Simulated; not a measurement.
# Refractive index and extinction of ZnSe

Stilleite (ZnSe) in the cubic space group F4̄3m, a = 5.668 Å. The program computed the response with PBE, from independent transitions between the bands, on a mesh of 10 × 10 × 10 k-points with the bands interpolated in between, with Gaussian lines of 0.17 eV full width. The curves follow from the dielectric function.

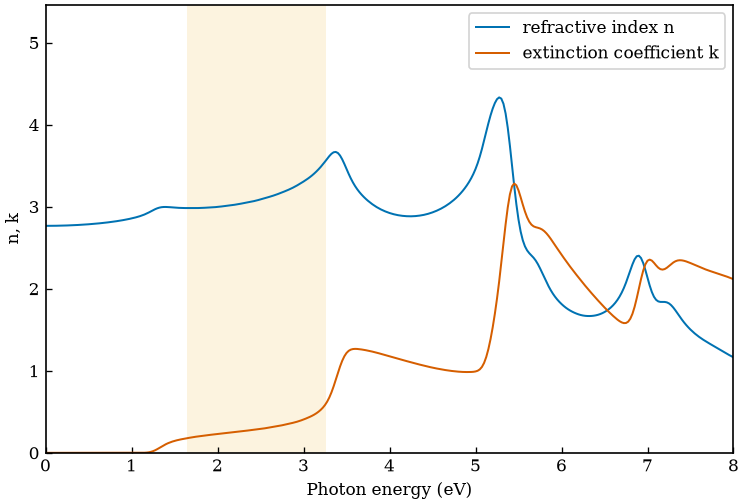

Far below the gap n is 2.77, and at 0.9 eV it has grown to 2.84. The smallest vertical gap is 1.29 eV. n is largest at 5.3 eV, with 4.33. k, which sets how fast the wave dies away, is largest at 5.5 eV (3.28). Visible light is shaded.

Excitons are missing, so measured absorption is stronger near its onset. Local fields are left out too. Since PBE tends to underestimate gaps, a measured spectrum probably starts at higher energy, and what the run absorbs below the true gap is an error of the functional.

The run (SCF, optical response and bands, PBE, ZnSe, 2 atoms, k-mesh 7×7×7, cutoff 420 eV, dense mesh 10×10×10) took 11 s on 4 threads of Arm Neoverse V1, shared host.
